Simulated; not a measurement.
# B2H2 (singlet): PBE, r2SCAN, PBE0, B3LYP, r2SCANh over a scan of the distance B1–B2, cc-pVTZ

How well do these functionals follow the top wave-function level for B2H2 (singlet) over a scan of the distance B1–B2?

Method: cc-pVTZ, all electrons in the functionals; program: unnamed code, Gaussian basis.

Plan: PBE, r2SCAN, PBE0, B3LYP, r2SCANh, at 1.612 Å; 1.762 Å; 1.925 Å; 2.425 Å; 3.317 Å; 4.773 Å.

6 further runs of the same task are left out: 6 for a known fault of the program. Runs told in other sessions of the task aren't counted.

## (1) The system

The geometry derives from a PBE0/def2-TZVP stationary point (not a proven minimum). One bond is set to the value named and the two fragments are kept rigid.

4 atoms, charge 0, spin multiplicity 1.

Atoms are counted from 1 here; the program's logs count them from 0.

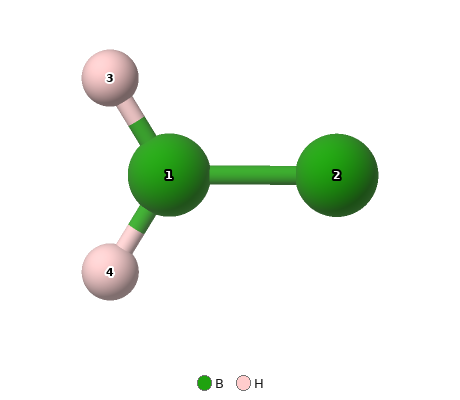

The geometry (boron green, hydrogen pink); atoms are numbered from 1 in the order of the file.

No dispersion term is added. B3LYP takes the VWN-RPA correlation.

The geometry shown and the zero of energy belong to the point 1.762 Å. The yardstick, UCCSD(T), and other wave-function levels (R restricted, U unrestricted, valence and pair active spaces) come from earlier runs.

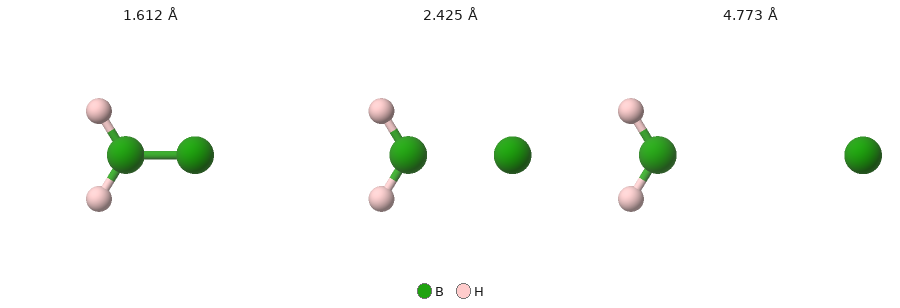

Three points of the scan; sticks are drawn by distance.

## (2) PBE, 1.612 Å

The input, in.yaml:

```yaml
crystal:
  periodic: [false, false, false]
  atoms:
    - {symbol: B, position_ang: [0.000000, 0.000000, 0.684085]}
    - {symbol: B, position_ang: [0.000000, 0.000000, -0.927915]}
    - {symbol: H, position_ang: [0.000000, 1.023985, 1.307641]}
    - {symbol: H, position_ang: [0.000000, -1.023985, 1.307641]}
basis:
  gaussian: {orbitals: cc-pVTZ}
magnetization: {spin_polarized: true, initial_magnetization: 0}
hamiltonian: {xc: {name: PBE}}
output: {orbitals: {seedname: orbitals}}
```

On the command line:

```console
$ dft run in.yaml --threads 1 --pin off --events-out ev --progress --plain --max-ram 2816MiB --backend cpu
```

What it wrote, shortened:

```text
Functional definition: PBE
  name "PBE"
  cite "Perdew, Burke & Ernzerhof, Phys. Rev. Lett. 77, 3865 (1996) doi:10.1103/PhysRevLett.77.3865"
  parent pbe
[...]
544 factors; their error is unknown
[...]
mean field -1377.72338326 eV, -50.6304004805 hartree, gradient 7.1e-6 eV, S^2 0.981488; 18 other end points of the search recorded, 0 dependent functions left out
reference -1377.72341723 eV, -50.6304017289 hartree; 6, 6 occupied and 82, 82 virtual orbitals, 544 factors
Total energy: -1377.72341723 eV, -50.6304017289 hartree
```

Wall time 11 s (1 thread of AMD EPYC 7R13, shared host).

From the report: ⟨S²⟩ of the determinant 0.981 (pure singlet: 0.00). The determinant of PBE (⟨S²⟩ 0.98) is far from a pure spin state, so its energy mixes those of several spin states; that is harmless only where they are near-degenerate.

## (3) PBE, 1.762 Å

The input, in.yaml:

```yaml
crystal:
  periodic: [false, false, false]
  atoms:
    - {symbol: B, position_ang: [0.000000, 0.000000, 0.752901]}
    - {symbol: B, position_ang: [0.000000, 0.000000, -1.009563]}
    - {symbol: H, position_ang: [0.000000, 1.023985, 1.376457]}
    - {symbol: H, position_ang: [0.000000, -1.023985, 1.376457]}
basis:
  gaussian: {orbitals: cc-pVTZ}
magnetization: {spin_polarized: true, initial_magnetization: 0}
hamiltonian: {xc: {name: PBE}}
output: {orbitals: {seedname: orbitals}}
```

Same command.

What it wrote, shortened:

```text
Functional definition: PBE
  name "PBE"
  cite "Perdew, Burke & Ernzerhof, Phys. Rev. Lett. 77, 3865 (1996) doi:10.1103/PhysRevLett.77.3865"
  parent pbe
[...]
544 factors; their error is unknown
[...]
mean field -1377.60424967 eV, -50.6260224017 hartree, gradient 8.7e-6 eV, S^2 0.892487; 18 other end points of the search recorded, 0 dependent functions left out
reference -1377.60428330 eV, -50.6260236375 hartree; 6, 6 occupied and 82, 82 virtual orbitals, 544 factors
Total energy: -1377.60428330 eV, -50.6260236375 hartree
```

Run time: 7.5 s. Hardware: 1 thread of AMD EPYC 7R13, shared host.

From the report: ⟨S²⟩ of the determinant 0.892 (pure singlet: 0.00). The determinant of PBE (⟨S²⟩ 0.89) is far from a pure spin state, so its energy mixes those of several spin states; that is harmless only where they are near-degenerate.

## (4) PBE, 1.925 Å

The input, in.yaml:

```yaml
crystal:
  periodic: [false, false, false]
  atoms:
    - {symbol: B, position_ang: [0.000000, 0.000000, 0.827238]}
    - {symbol: B, position_ang: [0.000000, 0.000000, -1.097762]}
    - {symbol: H, position_ang: [0.000000, 1.023985, 1.450794]}
    - {symbol: H, position_ang: [0.000000, -1.023985, 1.450794]}
basis:
  gaussian: {orbitals: cc-pVTZ}
magnetization: {spin_polarized: true, initial_magnetization: 0}
hamiltonian: {xc: {name: PBE}}
output: {orbitals: {seedname: orbitals}}
```

Same command.

What it wrote, shortened:

```text
Functional definition: PBE
  name "PBE"
  cite "Perdew, Burke & Ernzerhof, Phys. Rev. Lett. 77, 3865 (1996) doi:10.1103/PhysRevLett.77.3865"
  parent pbe
[...]
544 factors; their error is unknown
[...]
mean field -1377.27152122 eV, -50.6137948567 hartree, gradient 1.0e-5 eV, S^2 0.785205; 17 other end points of the search recorded, 0 dependent functions left out
reference -1377.27155508 eV, -50.6137961012 hartree; 6, 6 occupied and 82, 82 virtual orbitals, 544 factors
Total energy: -1377.27155508 eV, -50.6137961012 hartree
```

Run time: 8.5 s. Hardware: 1 thread of AMD EPYC 7R13, shared host.

From the report: ⟨S²⟩ of the determinant 0.785 (pure singlet: 0.00). The determinant of PBE (⟨S²⟩ 0.79) is far from a pure spin state, so its energy mixes those of several spin states; that is harmless only where they are near-degenerate.

From 1.762 Å: +0.333 eV.

## (5) PBE, 2.425 Å

The input, in.yaml:

```yaml
crystal:
  periodic: [false, false, false]
  atoms:
    - {symbol: B, position_ang: [0.000000, 0.000000, 1.055918]}
    - {symbol: B, position_ang: [0.000000, 0.000000, -1.369082]}
    - {symbol: H, position_ang: [0.000000, 1.023985, 1.679474]}
    - {symbol: H, position_ang: [0.000000, -1.023985, 1.679474]}
basis:
  gaussian: {orbitals: cc-pVTZ}
magnetization: {spin_polarized: true, initial_magnetization: 0}
hamiltonian: {xc: {name: PBE}}
output: {orbitals: {seedname: orbitals}}
```

Same command.

What it wrote, shortened:

```text
Functional definition: PBE
  name "PBE"
  cite "Perdew, Burke & Ernzerhof, Phys. Rev. Lett. 77, 3865 (1996) doi:10.1103/PhysRevLett.77.3865"
  parent pbe
[...]
544 factors; their error is unknown
[...]
mean field -1376.02751880 eV, -50.5680786108 hartree, gradient 2.2e-5 eV, S^2 0.429893; 12 other end points of the search recorded, 0 dependent functions left out
reference -1376.02755382 eV, -50.5680798980 hartree; 6, 6 occupied and 82, 82 virtual orbitals, 544 factors
Total energy: -1376.02755382 eV, -50.5680798980 hartree
```

It took 5.5 s on 1 thread of AMD EPYC 7R13, shared host.

From the report: ⟨S²⟩ of the determinant 0.430 (pure singlet: 0.00).

From 1.762 Å: +1.577 eV.

## (6) PBE, 3.317 Å

The input, in.yaml:

```yaml
crystal:
  periodic: [false, false, false]
  atoms:
    - {symbol: B, position_ang: [0.000000, 0.000000, 1.463882]}
    - {symbol: B, position_ang: [0.000000, 0.000000, -1.853118]}
    - {symbol: H, position_ang: [0.000000, 1.023985, 2.087438]}
    - {symbol: H, position_ang: [0.000000, -1.023985, 2.087438]}
basis:
  gaussian: {orbitals: cc-pVTZ}
magnetization: {spin_polarized: true, initial_magnetization: 0}
hamiltonian: {xc: {name: PBE}}
output: {orbitals: {seedname: orbitals}}
```

Same command.

What it wrote, shortened:

```text
Functional definition: PBE
  name "PBE"
  cite "Perdew, Burke & Ernzerhof, Phys. Rev. Lett. 77, 3865 (1996) doi:10.1103/PhysRevLett.77.3865"
  parent pbe
[...]
544 factors; their error is unknown
[...]
mean field -1374.41387407 eV, -50.5087782609 hartree, gradient 3.2e-6 eV, S^2 0.441195; 20 other end points of the search recorded, 0 dependent functions left out
reference -1374.41391312 eV, -50.5087796961 hartree; 6, 6 occupied and 82, 82 virtual orbitals, 544 factors
Total energy: -1374.41391312 eV, -50.5087796961 hartree
```

Run time: 10 s. Hardware: 1 thread of AMD EPYC 7R13, shared host.

From the report: ⟨S²⟩ of the determinant 0.441 (pure singlet: 0.00).

From 1.762 Å: +3.190 eV.

## (7) PBE, 4.773 Å

The input, in.yaml:

```yaml
crystal:
  periodic: [false, false, false]
  atoms:
    - {symbol: B, position_ang: [0.000000, 0.000000, 2.129797]}
    - {symbol: B, position_ang: [0.000000, 0.000000, -2.643203]}
    - {symbol: H, position_ang: [0.000000, 1.023985, 2.753353]}
    - {symbol: H, position_ang: [0.000000, -1.023985, 2.753353]}
basis:
  gaussian: {orbitals: cc-pVTZ}
magnetization: {spin_polarized: true, initial_magnetization: 0}
hamiltonian: {xc: {name: PBE}}
output: {orbitals: {seedname: orbitals}}
```

The command is unchanged.

What it wrote, shortened:

```text
Functional definition: PBE
  name "PBE"
  cite "Perdew, Burke & Ernzerhof, Phys. Rev. Lett. 77, 3865 (1996) doi:10.1103/PhysRevLett.77.3865"
  parent pbe
[...]
544 factors; their error is unknown
[...]
mean field -1373.94294577 eV, -50.4914719652 hartree, gradient 3.0e-6 eV, S^2 0.979941; 23 other end points of the search recorded, 0 dependent functions left out
reference -1373.94299032 eV, -50.4914736022 hartree; 6, 6 occupied and 82, 82 virtual orbitals, 544 factors
Total energy: -1373.94299032 eV, -50.4914736022 hartree
```

Run time: 23 s. Hardware: 1 thread of AMD EPYC 7R13, shared host.

From the report: ⟨S²⟩ of the determinant 0.980 (pure singlet: 0.00). The determinant of PBE (⟨S²⟩ 0.98) is far from a pure spin state, so its energy mixes those of several spin states; that is harmless only where they are near-degenerate.

From 1.762 Å: +3.661 eV.

## (8) r2SCAN, 1.612 Å

The input, in.yaml:

```yaml
crystal:
  periodic: [false, false, false]
  atoms:
    - {symbol: B, position_ang: [0.000000, 0.000000, 0.684085]}
    - {symbol: B, position_ang: [0.000000, 0.000000, -0.927915]}
    - {symbol: H, position_ang: [0.000000, 1.023985, 1.307641]}
    - {symbol: H, position_ang: [0.000000, -1.023985, 1.307641]}
basis:
  gaussian: {orbitals: cc-pVTZ}
magnetization: {spin_polarized: true, initial_magnetization: 0}
hamiltonian: {xc: {name: r2SCAN}}
output: {forces: true}
```

The command is unchanged.

What it wrote:

```text
Functional definition: r2SCAN
  name "r2SCAN"
  cite "Furness, Kaplan, Ning, Perdew & Sun, J. Phys. Chem. Lett. 11, 8208 (2020) doi:10.1021/acs.jpclett.0c02405"
  cite "Furness, Kaplan, Ning, Perdew & Sun, J. Phys. Chem. Lett. 11, 9248 (2020) doi:10.1021/acs.jpclett.0c03077"
  parent r2scan
  parameter k0 = 0.174
  parameter k1 = 0.065
  parameter a1 = 4.9479
  exchange = r2scan_x(k0 = k0, k1 = k1, a1 = a1)
  correlation = r2scan_c
544 factors; their error is unknown
mean field evaluation 1: about -1367.1614 eV, gradient 3.6e1 eV
mean field evaluation 2: about -1262.7972 eV, gradient 1.0e2 eV
mean field evaluation 4: about -1377.9265 eV, gradient 6.3e0 eV
mean field evaluation 8: about -1373.8555 eV, gradient 1.8e1 eV
mean field evaluation 16: about -1379.2643 eV, gradient 1.2e0 eV
mean field evaluation 32: about -1379.2880 eV, gradient 3.4e-4 eV
mean field evaluation 64: about -1379.2880 eV, gradient 8.7e-4 eV
mean field evaluation 96: about -1378.2730 eV, gradient 3.7e-1 eV
mean field evaluation 128: about -1378.2593 eV, gradient 7.9e-5 eV
mean field evaluation 160: about -1379.2873 eV, gradient 2.4e-1 eV
mean field evaluation 192: about -1378.3832 eV, gradient 7.9e0 eV
mean field -1379.28799927 eV, -50.6878990583 hartree, gradient 7.7e-6 eV, S^2 0.987894; 14 other end points of the search recorded, 0 dependent functions left out
the calculation of the forces begins
reference -1379.28801138 eV, -50.6878995031 hartree; 6, 6 occupied and 82, 82 virtual orbitals, 544 factors
WARN: the results are in doubt because the forces break the atoms' symmetry
Total energy: -1379.28801138 eV, -50.6878995031 hartree
Atom 0 at     0.000000     0.000000     0.684085 Å, force    -0.303525     0.000000     0.480055 eV/Å
Atom 1 at     0.000000     0.000000    -0.927915 Å, force     0.084661     0.000000    -0.108663 eV/Å
Atom 2 at     0.000000     1.023985     1.307641 Å, force     0.109432     0.029108    -0.185696 eV/Å
Atom 3 at     0.000000    -1.023985     1.307641 Å, force     0.109432    -0.029108    -0.185696 eV/Å
Dipole moment:    -0.031553     0.000000     0.022812 e Å
In doubt: the forces break the atoms' symmetry
```

Run time: 26 s. Hardware: 1 thread of AMD EPYC 7R13, shared host.

From the report: ⟨S²⟩ of the determinant 0.988 (pure singlet: 0.00). The determinant of r2SCAN (⟨S²⟩ 0.99) is far from a pure spin state, so its energy mixes those of several spin states; that is harmless only where they are near-degenerate. Mind the lines of doubt at the end of the log.

## (9) r2SCAN, 1.762 Å

The input, in.yaml:

```yaml
crystal:
  periodic: [false, false, false]
  atoms:
    - {symbol: B, position_ang: [0.000000, 0.000000, 0.752901]}
    - {symbol: B, position_ang: [0.000000, 0.000000, -1.009563]}
    - {symbol: H, position_ang: [0.000000, 1.023985, 1.376457]}
    - {symbol: H, position_ang: [0.000000, -1.023985, 1.376457]}
basis:
  gaussian: {orbitals: cc-pVTZ}
magnetization: {spin_polarized: true, initial_magnetization: 0}
hamiltonian: {xc: {name: r2SCAN}}
```

Launched as before.

What it wrote, shortened:

```text
Functional definition: r2SCAN
  name "r2SCAN"
  cite "Furness, Kaplan, Ning, Perdew & Sun, J. Phys. Chem. Lett. 11, 8208 (2020) doi:10.1021/acs.jpclett.0c02405"
  cite "Furness, Kaplan, Ning, Perdew & Sun, J. Phys. Chem. Lett. 11, 9248 (2020) doi:10.1021/acs.jpclett.0c03077"
  parent r2scan
[...]
544 factors; their error is unknown
[...]
mean field -1379.16978475 eV, -50.6835547549 hartree, gradient 4.6e-6 eV, S^2 0.928826; 15 other end points of the search recorded, 0 dependent functions left out
reference -1379.16979695 eV, -50.6835552032 hartree; 6, 6 occupied and 82, 82 virtual orbitals, 544 factors
Total energy: -1379.16979695 eV, -50.6835552032 hartree
```

Run time: 15 s. Hardware: 1 thread of AMD EPYC 7R13, shared host.

From the report: ⟨S²⟩ of the determinant 0.929 (pure singlet: 0.00). The determinant of r2SCAN (⟨S²⟩ 0.93) is far from a pure spin state, so its energy mixes those of several spin states; that is harmless only where they are near-degenerate.

## (10) r2SCAN, 1.925 Å

The input, in.yaml:

```yaml
crystal:
  periodic: [false, false, false]
  atoms:
    - {symbol: B, position_ang: [0.000000, 0.000000, 0.827238]}
    - {symbol: B, position_ang: [0.000000, 0.000000, -1.097762]}
    - {symbol: H, position_ang: [0.000000, 1.023985, 1.450794]}
    - {symbol: H, position_ang: [0.000000, -1.023985, 1.450794]}
basis:
  gaussian: {orbitals: cc-pVTZ}
magnetization: {spin_polarized: true, initial_magnetization: 0}
hamiltonian: {xc: {name: r2SCAN}}
```

Same command.

What it wrote, shortened:

```text
Functional definition: r2SCAN
  name "r2SCAN"
  cite "Furness, Kaplan, Ning, Perdew & Sun, J. Phys. Chem. Lett. 11, 8208 (2020) doi:10.1021/acs.jpclett.0c02405"
  cite "Furness, Kaplan, Ning, Perdew & Sun, J. Phys. Chem. Lett. 11, 9248 (2020) doi:10.1021/acs.jpclett.0c03077"
  parent r2scan
[...]
544 factors; their error is unknown
[...]
mean field -1378.81461384 eV, -50.6705024647 hartree, gradient 2.0e-5 eV, S^2 0.854530; 13 other end points of the search recorded, 0 dependent functions left out
reference -1378.81462622 eV, -50.6705029196 hartree; 6, 6 occupied and 82, 82 virtual orbitals, 544 factors
Total energy: -1378.81462622 eV, -50.6705029196 hartree
```

Run time: 13 s. Hardware: 1 thread of AMD EPYC 7R13, shared host.

From the report: ⟨S²⟩ of the determinant 0.855 (pure singlet: 0.00). The determinant of r2SCAN (⟨S²⟩ 0.85) is far from a pure spin state, so its energy mixes those of several spin states; that is harmless only where they are near-degenerate.

From 1.762 Å: +0.355 eV.

## (11) r2SCAN, 2.425 Å

The input, in.yaml:

```yaml
crystal:
  periodic: [false, false, false]
  atoms:
    - {symbol: B, position_ang: [0.000000, 0.000000, 1.055918]}
    - {symbol: B, position_ang: [0.000000, 0.000000, -1.369082]}
    - {symbol: H, position_ang: [0.000000, 1.023985, 1.679474]}
    - {symbol: H, position_ang: [0.000000, -1.023985, 1.679474]}
basis:
  gaussian: {orbitals: cc-pVTZ}
magnetization: {spin_polarized: true, initial_magnetization: 0}
hamiltonian: {xc: {name: r2SCAN}}
output: {forces: true}
```

Launched as before.

What it wrote:

```text
Functional definition: r2SCAN
  name "r2SCAN"
  cite "Furness, Kaplan, Ning, Perdew & Sun, J. Phys. Chem. Lett. 11, 8208 (2020) doi:10.1021/acs.jpclett.0c02405"
  cite "Furness, Kaplan, Ning, Perdew & Sun, J. Phys. Chem. Lett. 11, 9248 (2020) doi:10.1021/acs.jpclett.0c03077"
  parent r2scan
  parameter k0 = 0.174
  parameter k1 = 0.065
  parameter a1 = 4.9479
  exchange = r2scan_x(k0 = k0, k1 = k1, a1 = a1)
  correlation = r2scan_c
544 factors; their error is unknown
mean field evaluation 1: about -1375.3379 eV, gradient 1.5e1 eV
mean field evaluation 2: about -1370.7706 eV, gradient 2.6e1 eV
mean field evaluation 4: about -1377.2801 eV, gradient 9.5e-1 eV
mean field evaluation 8: about -1377.2773 eV, gradient 2.3e-2 eV
mean field evaluation 16: about -1377.3421 eV, gradient 6.7e-1 eV
mean field evaluation 32: about -1377.4495 eV, gradient 1.2e-5 eV
mean field evaluation 64: about -1377.2773 eV, gradient 1.3e-4 eV
mean field evaluation 96: about -1376.4142 eV, gradient 6.2e-1 eV
mean field -1377.44948601 eV, -50.6203349422 hartree, gradient 1.1e-5 eV, S^2 0.631845; 11 other end points of the search recorded, 0 dependent functions left out
the calculation of the forces begins
reference -1377.44949903 eV, -50.6203354206 hartree; 6, 6 occupied and 82, 82 virtual orbitals, 544 factors
Total energy: -1377.44949903 eV, -50.6203354206 hartree
Atom 0 at     0.000000     0.000000     1.055918 Å, force     0.000000     0.000000    -1.814259 eV/Å
Atom 1 at     0.000000     0.000000    -1.369082 Å, force    -0.000000    -0.000000     2.571472 eV/Å
Atom 2 at     0.000000     1.023985     1.679474 Å, force    -0.000000     0.094441    -0.378607 eV/Å
Atom 3 at     0.000000    -1.023985     1.679474 Å, force    -0.000000    -0.094441    -0.378607 eV/Å
Dipole moment:     0.000000    -0.000000     0.049133 e Å
```

It took 11 s on 1 thread of AMD EPYC 7R13, shared host.

From the report: ⟨S²⟩ of the determinant 0.632 (pure singlet: 0.00). The determinant of r2SCAN (⟨S²⟩ 0.63) is far from a pure spin state, so its energy mixes those of several spin states; that is harmless only where they are near-degenerate.

From 1.762 Å: +1.720 eV.

## (12) r2SCAN, 3.317 Å

The input, in.yaml:

```yaml
crystal:
  periodic: [false, false, false]
  atoms:
    - {symbol: B, position_ang: [0.000000, 0.000000, 1.463882]}
    - {symbol: B, position_ang: [0.000000, 0.000000, -1.853118]}
    - {symbol: H, position_ang: [0.000000, 1.023985, 2.087438]}
    - {symbol: H, position_ang: [0.000000, -1.023985, 2.087438]}
basis:
  gaussian: {orbitals: cc-pVTZ}
magnetization: {spin_polarized: true, initial_magnetization: 0}
hamiltonian: {xc: {name: r2SCAN}}
output: {forces: true}
```

Same command.

What it wrote:

```text
Functional definition: r2SCAN
  name "r2SCAN"
  cite "Furness, Kaplan, Ning, Perdew & Sun, J. Phys. Chem. Lett. 11, 8208 (2020) doi:10.1021/acs.jpclett.0c02405"
  cite "Furness, Kaplan, Ning, Perdew & Sun, J. Phys. Chem. Lett. 11, 9248 (2020) doi:10.1021/acs.jpclett.0c03077"
  parent r2scan
  parameter k0 = 0.174
  parameter k1 = 0.065
  parameter a1 = 4.9479
  exchange = r2scan_x(k0 = k0, k1 = k1, a1 = a1)
  correlation = r2scan_c
544 factors; their error is unknown
mean field evaluation 1: about -1369.6685 eV, gradient 2.1e1 eV
mean field evaluation 2: about -1145.0028 eV, gradient 1.0e2 eV
mean field evaluation 4: about -1370.4309 eV, gradient 1.8e1 eV
mean field evaluation 8: about -1375.5880 eV, gradient 2.3e-1 eV
mean field evaluation 16: about -1375.5756 eV, gradient 5.0e-3 eV
mean field evaluation 32: about -1375.8548 eV, gradient 1.6e-1 eV
mean field evaluation 64: about -1375.6374 eV, gradient 4.8e-1 eV
mean field evaluation 96: about -1375.8561 eV, gradient 1.3e-5 eV
mean field evaluation 128: about -1375.8594 eV, gradient 5.0e-2 eV
mean field evaluation 160: about -1375.7098 eV, gradient 8.7e-7 eV
mean field evaluation 192: about -1375.7477 eV, gradient 1.1e-1 eV
mean field evaluation 224: about -1375.8586 eV, gradient 6.6e-2 eV
mean field evaluation 256: about -1375.7291 eV, gradient 4.6e-1 eV
mean field evaluation 288: about -1375.7443 eV, gradient 2.0e-1 eV
mean field -1375.85982186 eV, -50.5619158619 hartree, gradient 4.4e-6 eV, S^2 0.725837; 21 other end points of the search recorded, 0 dependent functions left out
the calculation of the forces begins
reference -1375.85983603 eV, -50.5619163828 hartree; 6, 6 occupied and 82, 82 virtual orbitals, 544 factors
WARN: the results are in doubt because the forces break the atoms' symmetry
Total energy: -1375.85983603 eV, -50.5619163828 hartree
Atom 0 at     0.000000     0.000000     1.463882 Å, force     0.142781    -0.000000     0.117991 eV/Å
Atom 1 at     0.000000     0.000000    -1.853118 Å, force    -0.022594    -0.000000     0.647196 eV/Å
Atom 2 at     0.000000     1.023985     2.087438 Å, force    -0.060094     0.126452    -0.382593 eV/Å
Atom 3 at     0.000000    -1.023985     2.087438 Å, force    -0.060094    -0.126452    -0.382593 eV/Å
Dipole moment:    -0.009449    -0.000000    -0.003106 e Å
In doubt: the forces break the atoms' symmetry
```

Run time: 36 s. Hardware: 1 thread of AMD EPYC 7R13, shared host.

From the report: ⟨S²⟩ of the determinant 0.726 (pure singlet: 0.00). The determinant of r2SCAN (⟨S²⟩ 0.73) is far from a pure spin state, so its energy mixes those of several spin states; that is harmless only where they are near-degenerate. Mind the lines of doubt at the end of the log.

From 1.762 Å: +3.310 eV.

(Part 1 of 3 ends here.)
